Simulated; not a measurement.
# Single-point calculation of BSi₂H₆ (charge +1)

System: BSi₂H₆, charge +1.
Method: RKS B3LYP-D4/def2-TZVPP.

The geometry comes from this level: PBE0-D4/def2-TZVP.

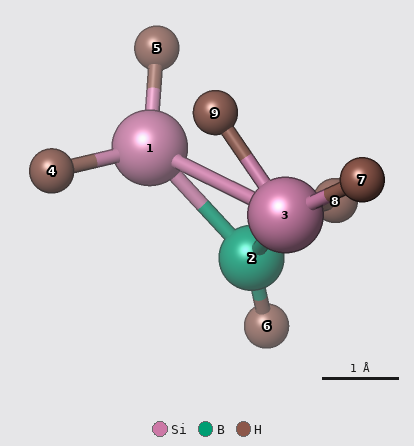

Fig. 1: The structure (ball-and-stick view, seen at a tilt; atoms are numbered from 1 in the order of the input).

## Input
```yaml
crystal:
  periodic: [false, false, false]
  atoms:
    - {symbol: Si, position_ang: [-1.032143, 0.622333, -0.636175]}
    - {symbol: B, position_ang: [0.956653, 0.799547, -0.598406]}
    - {symbol: Si, position_ang: [0.738346, -0.533077, 0.700591]}
    - {symbol: H, position_ang: [-1.654785, -0.384667, -1.514599]}
    - {symbol: H, position_ang: [-1.956513, 1.611855, -0.044604]}
    - {symbol: H, position_ang: [1.805601, 1.289920, -1.254124]}
    - {symbol: H, position_ang: [0.991718, -1.044285, 2.069275]}
    - {symbol: H, position_ang: [1.078020, 1.122192, 0.714404]}
    - {symbol: H, position_ang: [-0.891784, -0.351303, 0.796508]}
basis:
  gaussian: {orbitals: def2-TZVPP}
total_charge: 1
hamiltonian: {xc: {name: B3LYP}, dispersion: d4}
```

Run as:
```bash
dft run in.yaml --threads 2 --pin off --events-out ev --progress --plain --max-ram 4352MiB
```

## Log
```
Functional definition: B3LYP
  name "B3LYP"
  cite "Stephens, Devlin, Chabalowski & Frisch, J. Phys. Chem. 98, 11623 (1994) doi:10.1021/j100096a001"
  cite "Becke, Phys. Rev. A 38, 3098 (1988) doi:10.1103/PhysRevA.38.3098"
  cite "Lee, Yang & Parr, Phys. Rev. B 37, 785 (1988) doi:10.1103/PhysRevB.37.785"
  cite "Vosko, Wilk & Nusair, Can. J. Phys. 58, 1200 (1980) doi:10.1139/p80-159"
  parameter a0 = 0.2
  parameter ax = 0.72
  parameter ac = 0.81
  exchange = (1 - a0 - ax)*slater_x + ax*b88_x + a0*exact_x
  correlation = (1 - ac)*vwn_rpa_c + ac*lyp_c
1105 factors; their error is unknown
mean field evaluation 1: about -16513.4080 eV, gradient 5.1e1 eV
mean field evaluation 2: about -16503.5629 eV, gradient 6.8e1 eV
mean field evaluation 4: about -16521.3630 eV, gradient 4.3e0 eV
mean field evaluation 8: about -16521.4219 eV, gradient 5.3e-2 eV
mean field -16521.43778515 eV, -607.1516399717 hartree, gradient 6.7e-5 eV, S^2 0.000000; 0 other end points of the search recorded, 0 dependent functions left out
reference -16521.43806656 eV, -607.1516503131 hartree; 19, 19 occupied and 180, 180 virtual orbitals, 1105 factors
Total energy: -16521.68855817 eV, -607.1608557100 hartree
```

## Key numbers

```json
{"quantity": "outcome", "value": "converged"}
{"quantity": "total energy", "value": "−16521.6886 eV"}
{"quantity": "mean-field energy", "value": "−16521.4381 eV"}
{"quantity": "dispersion energy", "value": "−0.2505 eV"}
{"quantity": "SCF solution under orbital rotations", "value": "stable"}
{"quantity": "hardware", "value": "2 threads of Arm Neoverse V2, 23 GiB of memory available, shared host"}
{"quantity": "wall time", "value": "2.4 s (CPU time 4.6 s)"}
{"quantity": "peak memory", "value": "0.31 GiB"}
```
